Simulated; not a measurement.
# H_i (antibonding, by C) (+1) in a 128-atom cell of C (Fd-3m), part 2 of 2

One charge state (+1) of a hydrogen interstitial in C (Fd-3m), run in a cell of 128 host atoms with 1 H put in.

Plane-wave PAW DFT, PBEsol; relaxation and single points of a defect supercell at fixed charge in a uniform background.

So far. Step 2 (Geometry, PBEsol): Among the atoms that came to bonding distance: C86–H129 1.16 Å (from 1.57).

**3. Single point on the relaxed structure**

Level of this step: plane-wave PAW DFT, PBEsol; single point of a charged defect supercell on the structure relaxed with PBEsol; PAW set soft_1.

The relaxed structure is kept and the sampling changed to a 2×2×2 shifted mesh. This run also reports how far each state near the gap is spread.

The sampling is now a 2×2×2 shifted mesh.

qp1.point/input.yaml

```yaml
crystal:
  checkpoint: "../qp1.relax.run"
  host: checkpoint
total_charge: 1
basis:
  ecutwfc: 420
  xc_grid: 2
hamiltonian:
  xc: pbesol
  pseudopotentials: { kind: paw, paw: { folder: soft_1 }, xc_functional: pbe }
kpoints:
  mp_grid: { grid: [2, 2, 2], shift: [0.5, 0.5, 0.5] }
scf:
  occupations: { method: fermi_dirac, width: 0.01 }
  max_iter: 60
output:
  forces: true
  eigenvalues: true
  charged_corrections:
    epsilon: 5.87
    static_epsilon: 5.87
    defect_position: [0.634029, 0.455324, 0.455324]
  eigenstates: { localisation: true }
  populations: true
  band_densities: [{ bands: [v1, v1] }, { bands: [c1, c1] }]
  write_density: true
  write_potential: true
  volumetric_format: npy
  elf: true
checkpoint:
  read: "../qp1.relax.run"
  write: "../qp1.point.run"
  compress: false
  write_wavefunctions: false
  write_every: 100000
```

On the command line:

```console
> dft run input.yaml --threads 4 --pin off --max-ram 7536MiB --backend cpu --events-out ev --progress --plain --runs-dir out
```

Numbers of over 12 decimals in the logs are rounded to 6 here.

Log:

```text
[...]
crystal.checkpoint: the structure is that of <dir>, a `relax` run, at its step 15: its result, under pbesol at a charge of 1 e; 129 atoms read, 0 with a starting moment; crystal.structure_sha256 for this input is
[...]
Crystal: 129 atoms, lattice volume = 718.100 Å³
Basis set: ecut = 420 eV, 14163 PW (Γ), exchange–correlation on 144×144×144 points (8 copies of the dense FFT grid, shifted against one another)
Bands: 385, of which v1, the nominal top of the filled ones, is band 256 counted from 1 (255 counted from 0)
Symmetry: 1 space group operations
[...]
k-points: 4 of 8 (time reversal used)
[...]
iter 1 solved again at ethr=4.49e-6 eV; its pass at ethr=3.10e-3 eV (dr2=2.30e-2 eV) is discarded
[...]
SCF iter   6: F=-31599.291919 eV  HF=-31599.291919 eV  |F-HF|=1.38e-9  |Δ(HF+E_count)|=   2.19e-8  Δρ=1.25e-6  dr2=6.80e-9  ethr=1.95e-11  ⟨swp⟩=13.8  Hψ=9276  notcnv=0
SCF 1 converged in 6 iterations: F = -31599.291919 eV  dr2 = 6.80e-9
[...]
SCF converged after 6 iterations
Free energy (F): -31599.291919 eV
[...]
Internal energy: -31599.291919 eV  (E = F + TS)
E sigma→0 (E₀):  -31599.291919 eV
Fermi energy:    14.561203 eV
[...]
--- Forces (eV/Å), atoms counted from 1 ---
  atom   1  C      0.03706311     0.03769262     0.03986967
  atom   2  C     -0.03722262    -0.03827444    -0.03974205
  [... 75 atoms left out ...]
  atom  78  C     -0.03401816     0.00771398    -0.05361253
  [... 5 atoms left out ...]
  atom  84  C     -0.04486162    -0.04574767    -0.00752761
  atom  85  C      0.05819924     0.05328877     0.05221701
  atom  86  C     -0.05526336    -0.06240800    -0.05349132
  [... 21 atoms left out ...]
  atom 108  C     -0.03853334    -0.04249892    -0.04185724
  atom 109  C      0.03388641     0.04021573     0.04767401
  atom 110  C     -0.03739062    -0.03757544    -0.04689953
  [... 4 atoms left out ...]
  atom 115  C      0.02829258     0.03915385     0.04539967
  [... 1 atom left out ...]
  atom 117  C     -0.01238767     0.03899018     0.05527733
  [... 11 atoms left out ...]
  atom 129  H     -0.01090688     0.01168247    -0.00112269
  max |Σ_I F_I| component: 8.17e-6 eV/Å
--- Charged-cell corrections in eV (Makov–Payne, q = +1.000 e, ε = 5.870) ---
[...]
E_corr1          = +0.395605  (monopole, q²α_M/2εL)
[...]
--- Band table (eV) ---
[...]
[... further k-points left out ...]
--- Löwdin populations: 129 sites ---
  site symbol       q [e]
     0      C      3.9821
     1      C      3.9821
  [... 75 atoms left out ...]
    77      C      3.9815
  [... 5 atoms left out ...]
    83      C      3.9866
    84      C      3.9441
    85      C      3.9436
  [... 21 atoms left out ...]
   107      C      3.9842
   108      C      3.9963
   109      C      3.9962
  [... 4 atoms left out ...]
   114      C      3.9898
  [... 1 atom left out ...]
   116      C      3.9816
  [... 11 atoms left out ...]
   128      H      0.6820
  spilling = 0.003276 (of n_electrons = 512.000000)
--- Band densities, each state counted as filled ---
  window                                       electrons  max residual (eV)  cut levels
  bands: [v1, v1]                               2.000000             1.7e-9           0
  bands: [c1, c1]                               2.000000             1.4e-4           0
```

Elapsed: 1.8 min, on 4 threads of Arm Neoverse V2, shared host; peak memory 4.7 GiB; 6.8 min of CPU time.

In the SCF lines HF is the Harris–Foulkes energy and dr2 the Hartree energy of the density residual, in eV; the loop may stop once dr2 is under the threshold and the program's other checks hold. Hψ counts applications of the Hamiltonian.

Under PBEsol at a 2×2×2 shifted mesh the largest force component on this structure is 0.06 eV/Å.

States next to the filling edge at the first k-point, on the run's own zero (eigenstates.tsv). The participation number counts the atoms that a state is spread over, of 129; bands count from 0.

```
spin  band  energy (eV)  occupation  participation  largest share on  share
both   250       12.055        2.00          107.1                C5   0.02
both   251       12.297        2.00          124.3                C4   0.01
both   252       12.298        2.00          124.3               C25   0.01
both   253       12.831        2.00          125.6                C1   0.01
both   254       13.324        2.00          124.6                C8   0.01
both   255       13.327        2.00          124.7                C9   0.01
both   256       15.790        0.00            6.4               C85   0.27
both   257       17.893        0.00           79.4              H129   0.04
both   258       17.993        0.00           95.8              H129   0.03
both   259       18.028        0.00          108.2               C78   0.02
both   260       18.084        0.00          122.6              C117   0.01
```

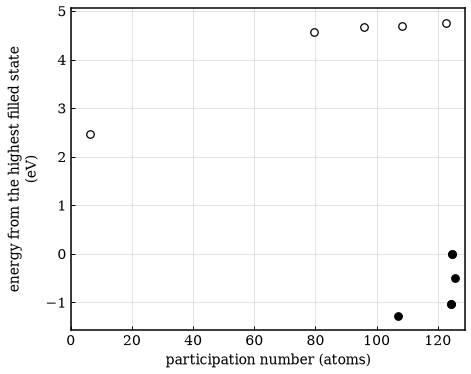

States next to the filling edge at the first k-point: energy against spread. Filled marks are occupied, open marks empty.

Under PBEsol at the first k-point of a 2×2×2 shifted mesh, the highest filled state is spread over 125 of 129 atoms, and the lowest empty one, 2.46 eV above it, is spread over 6 of 129 atoms.

Löwdin populations of the atoms near the centre, and their excess over far atoms of the same element, which can also hold differences between inequivalent host sites (the log counts sites from 0):

| atom | distance from the centre (Å) | electrons | excess |
| --- | --- | --- | --- |
| H129 | 0.70 | 0.682 | - |
| C85 | 1.19 | 3.944 | -0.038 |
| C84 | 1.60 | 3.987 | 0.005 |
| C78 | 1.62 | 3.982 | 0.000 |
| C86 | 1.73 | 3.944 | -0.038 |
| C115 | 1.74 | 3.990 | 0.008 |
| C109 | 1.74 | 3.996 | 0.015 |
| C117 | 1.81 | 3.982 | 0.000 |

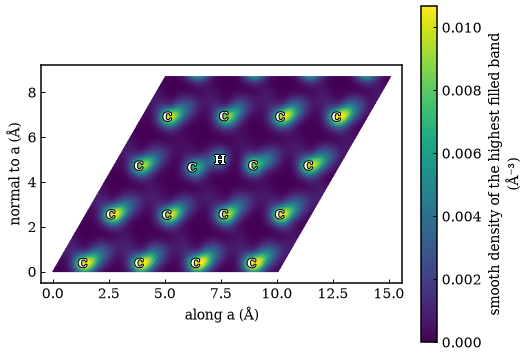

Smooth density of the highest filled band in the ac plane at fractional y = 0.455, through the centre, with atoms of C and H within 0.45 Å of it.

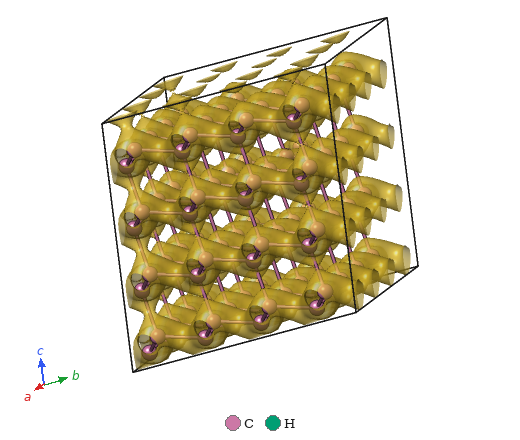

Surface of smooth density of the highest filled band = 0.0041 Å⁻³, which holds about 70 % of the integral of its size.

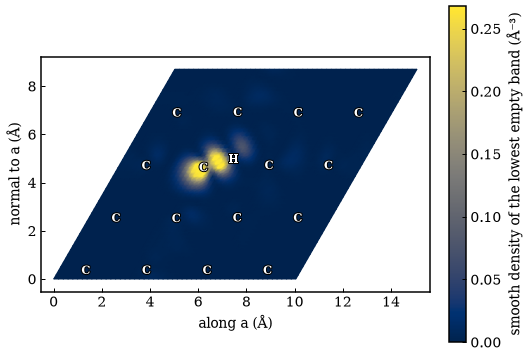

Smooth density of the lowest empty band in the ac plane at fractional y = 0.455, through the centre, with atoms of C and H within 0.45 Å of it.

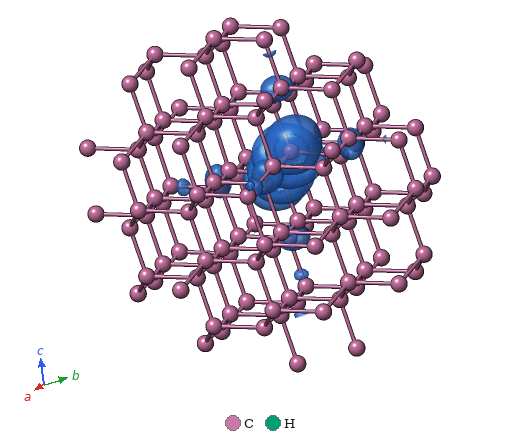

Surface of smooth density of the lowest empty band = 0.02 Å⁻³, which holds about 70 % of the integral of its size. Atoms within 5.5 Å of the centre are drawn.

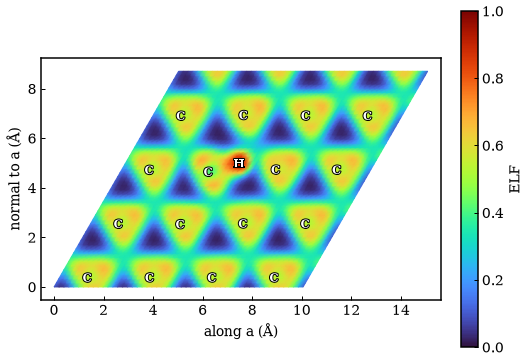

ELF in the ac plane at fractional y = 0.455, through the centre, with atoms of C and H within 0.45 Å of it. It is the smooth field of the valence electrons, not physical close to the nuclei.

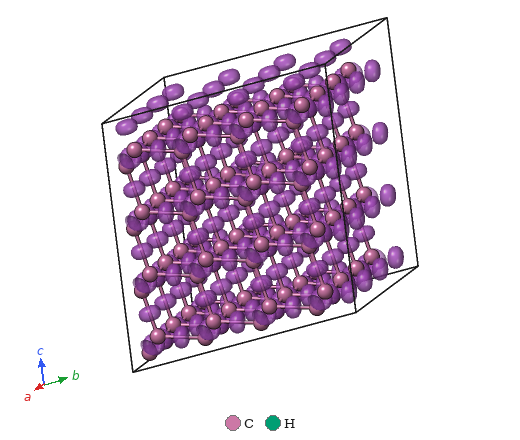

Surface of ELF = 0.85.

**4. Summary of results**

```json
{
 "charge": "+1",
 "total moment": "none, the run has no spin polarisation",
 "energy gained in the first finished relaxation of this state as set up": "7.90 eV, from the start as set up",
 "largest displacement from the places given at the start": "0.71 Å",
 "neighbours of H129": "C 1.16, C 1.16, C 1.68, C 1.68, C 2.06, C 2.06, C 2.07, C 2.07 Å",
 "correction by place-levels, image charge and alignment (PBEsol)": "0.41 eV",
 "highest filled state at the first k-point": "spread over 125 of 129 atoms",
 "lowest empty state at the first k-point": "2.46 eV above it, spread over 6 of 129 atoms"
}
```

At charge +1 the cell relaxes by 7.90 eV from its start (a figure that depends in part on that start) in its first finished relaxation; after the last one (PBEsol) atoms stand up to 0.71 Å from the places given at the start; at the first k-point the highest filled state is spread over 125 of 129 atoms and the lowest empty one lies 2.46 eV above it. place-levels (PBEsol) holds charge +1 at 0 μB, and puts (+1/0) at 2.09 eV above the valence top, with a gap of 4.02 eV. The energy fell by 7.896 eV from the randomly displaced start; against the sites as typed, H129 ends farthest off, by 0.71 Å, once the mean shift is taken out. H129 ends 0.70 Å from where it was put, so the defect's name tells the start alone. Against a neutral run at the same places, place-levels reads the difference in charge as narrow (0.73 Å where it is widest against the cell, wide from 1.42 Å); the carrier so read can be that of either run. Limits: PBEsol makes the gap too small and tends to spread out bound carriers.

[Logs are printed without paths, hosts, clocks, repeated set-up lines and the standing remarks that a program may print on its own settings, such as how far it seeks lower states.]

[Hosts, paths, dates, database ids (printed as entryN), source tags and the programs' standing remarks are cut or masked in the printed files.]

[A defect's name tells the site on which it was built; relaxed atoms can leave that site.]

[For some hosts the program warned that the k-mesh of the response run may be too coarse for force constants and the static dielectric constant; such warnings are not shown here.]
